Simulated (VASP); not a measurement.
# Bands of Hf₂SnC along high-symmetry lines, by element

Hf₂SnC, hexagonal, space group P6₃/mmc (No. 194); a = 3.282 Å and c = 14.221 Å. Computed with PBEsol in VASP (10 × 10 × 2 k-points). The size of the dots shows how much of each state lies on each element, as shares of the weight projected on atoms.

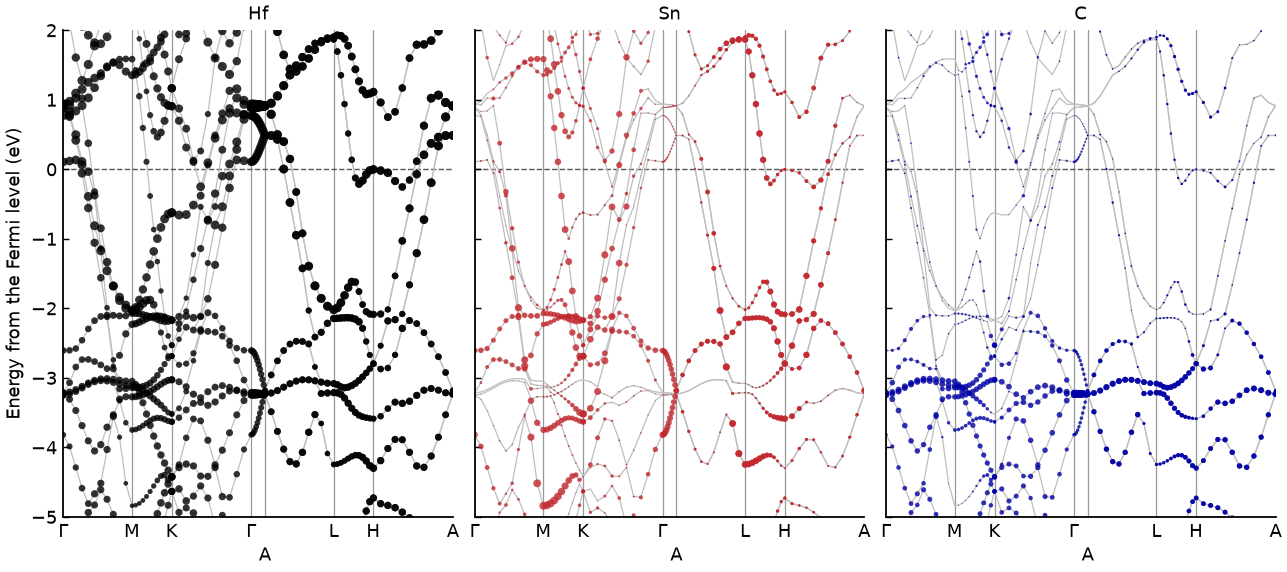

Within 0.3 eV of the Fermi level the states on these lines have 80 % of their weight on Hf, 15 % on Sn and 5 % on C. The run leaves out spin–orbit coupling, which for Hf and Sn splits and shifts bands noticeably. Whether Hf₂SnC takes this structure at room conditions isn't tested here.

Measured cost: 82 s on 8 MPI ranks of Intel Xeon 6975P-C (Granite Rapids), shared host (VASP, SCF and bands, PBEsol, Hf2SnC, 8 atoms, k-mesh 10×10×2, cutoff 520 eV).
